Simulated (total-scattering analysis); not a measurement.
# Heating rutile-type TiO₂: what happens to the pair distribution function

576 atoms of rutile-type TiO₂ were heated step by step at zero pressure. The method: classical molecular dynamics, Morse and Coulomb pair potential with partial charges (Pedone, Malavasi, Menziani, Cormack and Segre, J. Phys. Chem. B 110, 11780 (2006)). On the left stands the X-ray G(r) at three temperatures, each an average over 5.2 ps, on the right the mean square displacement along one direction. The run at 2900 K is left out, neither a sound crystal nor a full liquid.

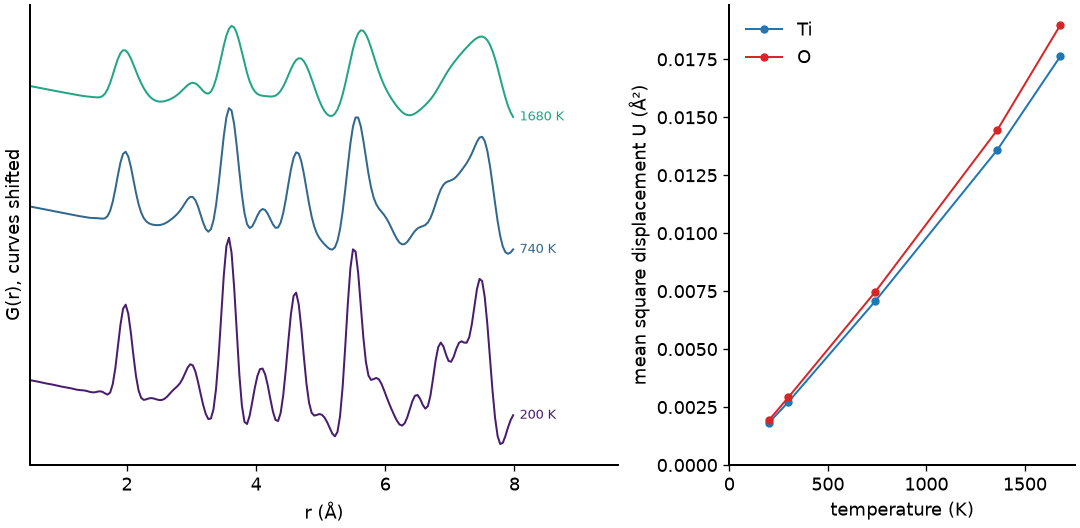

The peaks of G(r) are the distances between atoms; small ripples between them can come from the limited range of Q. Heating makes them wider and lower, since every atom swings further: U of O grows from 0.0019 Å² at 200 K to 0.019 Å² at 1680 K. Over that range T rises 8.4-fold and U between 9.7-fold (Ti) and 9.9-fold (O), more than in proportion, since the vibrations aren't quite harmonic. The motion is classical, so U goes to zero with the temperature; real atoms keep their zero-point motion. None of the runs shown melted in its few picoseconds. A small perfect crystal without a surface can be heated well beyond its melting point before it melts.

Values given without a source come from calculations.

Run time: 3 min on 1 thread of AMD EPYC 9R14 (Zen 4), shared host (LAMMPS, dynamics of 58035 steps in all, TiO2, 576 atoms).
